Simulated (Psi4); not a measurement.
# C2H3F3 (SMILES CC(F)(F)F): SVWN5/cc-pVDZ

What is the energy change on altering one bond length of C2H3F3 at SVWN5/cc-pVDZ? The job is set up through a Python script.

The calculation is run with Psi4 1.11.

6 further runs of the same task are left out: 4 that didn't finish, 2 set aside as unsound or not needed.

**Measured values to compare with.**

From NIST CCCBDB, for the gas: dipole moment 2.32 D.

How close the calculation comes is told below.

### 1 The structure to begin with

C2H3F3 has 8 atoms, charge 0, and is taken as a singlet. As SMILES, `CC(F)(F)F`. Geometry: relaxed at PBE0-D4/def2-TZVP.

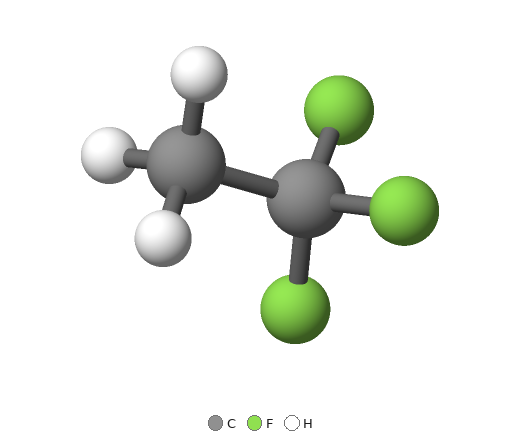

The structure, seen from a chosen angle (carbon grey, fluorine green, hydrogen white).

### 2 Energy and gradient at SVWN5/cc-pVDZ

Contents of calc.py:

```python
import psi4

psi4.set_memory(1600000000)
psi4.set_num_threads(1)
psi4.core.set_output_file('c2h3f3.out', False)

geom = psi4.geometry("""
0 1
C     -1.16293746    -0.26739625     0.89100587
C      1.05371129     0.20768090    -0.80067696
F      3.19892838    -0.72187538     0.17744528
F      0.74681976    -0.86587251    -3.07590721
F      1.42523144     2.68397801    -1.19033849
H     -0.83450306     0.63457003     2.71156802
H     -1.39461788    -2.29526135     1.15500061
H     -2.85839974     0.51608420     0.02645617
units bohr
symmetry c1
""")

psi4.set_options({
    'basis': 'cc-pVDZ',
    'puream': True,
    'e_convergence': 1e-09,
    'd_convergence': 1e-08,
    'scf_type': 'pk',
    'dft_radial_points': 99,
    'dft_spherical_points': 590,
})

energy_value, wavefunction = psi4.gradient('scf', dft_functional={"name": "SVWN5", "x_functionals": {"LDA_X": {}}, "c_functionals": {"LDA_C_VWN": {}}}, molecule=geom, return_wfn=True)
psi4.oeprop(wavefunction, 'DIPOLE', 'WIBERG_LOWDIN_INDICES', 'QUADRUPOLE')
print('gradient / Eh bohr^-1')
print(energy_value.np.round(6))
print(f'energy = {wavefunction.energy():.10f} Eh')
```

Started as:

```sh
$ python calc.py
```

c2h3f3.out:

```text
[...]
  Running in c1 symmetry.
[...]
  Nuclear repulsion =  202.116393240640150
[...]
  Multiplicity = 1
[...]
  Nalpha       = 21
  Nbeta        = 21
[...]
    Number of basis functions: 85
[...]
   @RKS iter   1:  -374.70045210676994    3.52551e-02   8.79617e-03 DIIS/ADIIS
[...]
   @RKS iter  11:  -374.96163812861380   -1.14824e-11   3.01060e-09 DIIS
[...]
    Orbital Energies [Eh]
    ---------------------
    Doubly Occupied:
       1A    -24.118118     2A    -24.118073     3A    -24.118045
       4A    -10.002930     5A     -9.799238     6A     -1.197242
       7A     -1.105091     8A     -1.105040     9A     -0.711024
      10A     -0.597164    11A     -0.527544    12A     -0.527529
      13A     -0.484707    14A     -0.399734    15A     -0.399730
      16A     -0.388433    17A     -0.388426    18A     -0.342785
      19A     -0.342767    20A     -0.333884    21A     -0.325450
[...]
  @RKS Final Energy:  -374.96163812861380
   => Energetics <=
    Nuclear Repulsion Energy =            202.1163932406401500
    One-Electron Energy =                -923.7028491083451627
    Two-Electron Energy =                 387.3586304073302813
    DFT Exchange-Correlation Energy =     -40.7338126682390396
    Empirical Dispersion Energy =           0.0000000000000000
    VV10 Nonlocal Energy =                  0.0000000000000000
    Total Energy =                       -374.9616381286137994
[...]
  -Total Gradient:
     Atom            X                  Y                   Z
    ------   -----------------  -----------------  -----------------
       1       -0.012930981121    -0.002800449202     0.009871657505
       2        0.003704666702     0.000861168747    -0.002785330143
       3       -0.001806832117     0.001095255613    -0.001427128290
       4        0.000820221397     0.001245016956     0.002020666061
       5        0.000087467885    -0.002577145819     0.000045574451
       6       -0.001787286185    -0.005364677025    -0.011056607790
       7        0.001569608026     0.012217540727    -0.001726861988
       8        0.010344205913    -0.004657501432     0.005046982329
[...]
 Multipole Moments:
 ------------------------------------------------------------------------------------
     Multipole            Electronic (a.u.)      Nuclear  (a.u.)        Total (a.u.)
 ------------------------------------------------------------------------------------
 L = 1.  Multiply by 2.5417464519 to convert [e a0] to [Debye]
 Dipole X            :          4.5727488           -5.1944266           -0.6216778
 Dipole Y            :          0.9799766           -1.1129572           -0.1329806
 Dipole Z            :         -3.4897552            3.9643358            0.4745806
 Magnitude           :                                                    0.7933434
 L = 2.  Multiply by 1.3450342976 to convert [e a0^2] to [Debye ang]
 Quadrupole XX       :       -117.8063620           98.4297917          -19.3765703
 Quadrupole XY       :         -3.5921865            3.8556054            0.2634189
[...]
```

On the terminal:

```text
gradient / Eh bohr^-1
[[-1.2931e-02 -2.8000e-03  9.8720e-03]
 [ 3.7050e-03  8.6100e-04 -2.7850e-03]
 [-1.8070e-03  1.0950e-03 -1.4270e-03]
 [ 8.2000e-04  1.2450e-03  2.0210e-03]
 [ 8.7000e-05 -2.5770e-03  4.6000e-05]
 [-1.7870e-03 -5.3650e-03 -1.1057e-02]
 [ 1.5700e-03  1.2218e-02 -1.7270e-03]
 [ 1.0344e-02 -4.6580e-03  5.0470e-03]]
energy = -374.9616381286 Eh
```

It took 16 s on 1 thread of Intel Xeon Platinum 8488C (Sapphire Rapids), shared host; peak memory 0.59 GiB.

### 3 The distorted shape: the energy at SVWN5/cc-pVDZ

Contents of calc.py:

```python
import psi4

psi4.set_memory('1600 MB')
psi4.set_num_threads(1)
psi4.core.set_output_file('psi4.out', False)

geom = psi4.geometry("""
0 1
C     -2.27133364    -0.50494994     1.73690208
C      1.05371129     0.20768090    -0.80067696
F      3.19892838    -0.72187538     0.17744528
F      0.74681976    -0.86587251    -3.07590721
F      1.42523144     2.68397801    -1.19033849
H     -1.94289924     0.39701634     3.55746423
H     -2.50301406    -2.53281504     2.00089682
H     -3.96679592     0.27853051     0.87235238
units bohr
symmetry c1
""")

psi4.set_options({
    'basis': 'cc-pVDZ',
    'puream': True,
    'e_convergence': 1e-09,
    'd_convergence': 1e-08,
    'scf_type': 'pk',
    'dft_radial_points': 99,
    'dft_spherical_points': 590,
})

e_tot, wfn = psi4.energy('scf', dft_functional={"name": "SVWN5", "x_functionals": {"LDA_X": {}}, "c_functionals": {"LDA_C_VWN": {}}}, molecule=geom, return_wfn=True)
psi4.oeprop(wfn, 'QUADRUPOLE', 'DIPOLE', 'WIBERG_LOWDIN_INDICES')
print('E =', round(e_tot, 9))
for k, v in sorted(psi4.core.scalar_variables().items()):
    print(f'{k:45s} {v:18.10f}')
```

Started as:

```sh
$ python calc.py
```

psi4.out:

```text
[...]
  Running in c1 symmetry.
[...]
  Nuclear repulsion =  185.865489381037975
[...]
  Multiplicity = 1
[...]
  Nalpha       = 21
  Nbeta        = 21
[...]
    Number of basis functions: 85
[...]
   @RKS iter   1:  -374.46246302509292   -1.59494e-01   9.92533e-03 DIIS/ADIIS
[...]
   @RKS iter  12:  -374.85816920442431   -9.66338e-12   7.74137e-09 DIIS
[...]
    Orbital Energies [Eh]
    ---------------------
    Doubly Occupied:
       1A    -24.135205     2A    -24.135158     3A    -24.135129
       4A    -10.027871     5A     -9.820347     6A     -1.205963
       7A     -1.115845     8A     -1.115793     9A     -0.633113
      10A     -0.614908    11A     -0.530897    12A     -0.530879
      13A     -0.485286    14A     -0.405313    15A     -0.405306
      16A     -0.372764    17A     -0.372748    18A     -0.360790
      19A     -0.360773    20A     -0.345032    21A     -0.266779
[...]
  @RKS Final Energy:  -374.85816920442431
   => Energetics <=
    Nuclear Repulsion Energy =            185.8654893810379747
    One-Electron Energy =                -891.0508928900669616
    Two-Electron Energy =                 370.8521901168217028
    DFT Exchange-Correlation Energy =     -40.5249558122170086
    Empirical Dispersion Energy =           0.0000000000000000
    VV10 Nonlocal Energy =                  0.0000000000000000
    Total Energy =                       -374.8581692044243141
[...]
 Multipole Moments:
 ------------------------------------------------------------------------------------
     Multipole            Electronic (a.u.)      Nuclear  (a.u.)        Total (a.u.)
 ------------------------------------------------------------------------------------
 L = 1.  Multiply by 2.5417464519 to convert [e a0] to [Debye]
 Dipole X            :          6.3610300           -6.8458626           -0.4848325
 Dipole Y            :          1.3632383           -1.4668963           -0.1036580
 Dipole Z            :         -4.8545199            5.2246644            0.3701445
 Magnitude           :                                                    0.6187200
 L = 2.  Multiply by 1.3450342976 to convert [e a0^2] to [Debye ang]
 Quadrupole XX       :       -173.3978933          154.5709026          -18.8269906
 Quadrupole XY       :        -15.4807339           15.8867592            0.4060253
[...]
```

On the terminal:

```text
E = -374.858169204
CURRENT ENERGY                                   -374.8581692044
CURRENT REFERENCE ENERGY                         -374.8581692044
DD SOLVATION ENERGY                                 0.0000000000
DFT FUNCTIONAL TOTAL ENERGY                      -374.8581692044
DFT TOTAL ENERGY                                 -374.8581692044
DFT VV10 ENERGY                                     0.0000000000
DFT XC ENERGY                                     -40.5249558122
GRID ELECTRONS ALPHA                               20.9999999729
GRID ELECTRONS BETA                                20.9999999729
GRID ELECTRONS TOTAL                               41.9999999457
NUCLEAR REPULSION ENERGY                          185.8654893810
ONE-ELECTRON ENERGY                              -891.0508928901
PCM POLARIZATION ENERGY                             0.0000000000
PE ENERGY                                           0.0000000000
SCF ITERATION ENERGY                             -374.8581692044
SCF ITERATIONS                                     12.0000000000
SCF TOTAL ENERGY                                 -374.8581692044
TWO-ELECTRON ENERGY                               370.8521901168
XC GRID RADIAL POINTS                              99.0000000000
XC GRID SPHERICAL POINTS                          590.0000000000
XC GRID TOTAL POINTS                           445770.0000000000
```

It took 9.9 s on 1 thread of Intel Xeon Platinum 8488C (Sapphire Rapids), shared host; peak memory 0.58 GiB.

### 4 What came out

At SVWN5/cc-pVDZ:

| quantity | value |
| --- | --- |
| first shape: total energy | -374.96164 Eh |
| first shape: dipole moment | 2.02 D |
| first shape: HOMO energy | -8.86 eV |
| first shape: LUMO energy | 1.25 eV |
| first shape: HOMO–LUMO gap | 10.11 eV |
| first shape: largest force on an atom | 0.849 eV/Å |
| distorted shape: total energy | -374.85817 Eh |
| distorted shape: dipole moment | 1.57 D |
| distorted shape: HOMO energy | -7.26 eV |
| distorted shape: LUMO energy | -2.32 eV |
| distorted shape: HOMO–LUMO gap | 4.94 eV |
| energy change with the C1–C2 bond stretched from 1.497 to 2.245 Å | 2.816 eV |

In words: With the C1–C2 bond stretched from 1.497 to 2.245 Å the energy rises by 2.82 eV (65 kcal/mol). The first shape isn't relaxed at this level, so the change isn't measured from a minimum. The largest force (first shape) is 0.85 eV/Å: the shape isn't a stationary point for this species at this level. Experiment gives 2.32 D for the dipole moment (NIST CCCBDB), so the computed value is 0.30 D (13 %) too low.
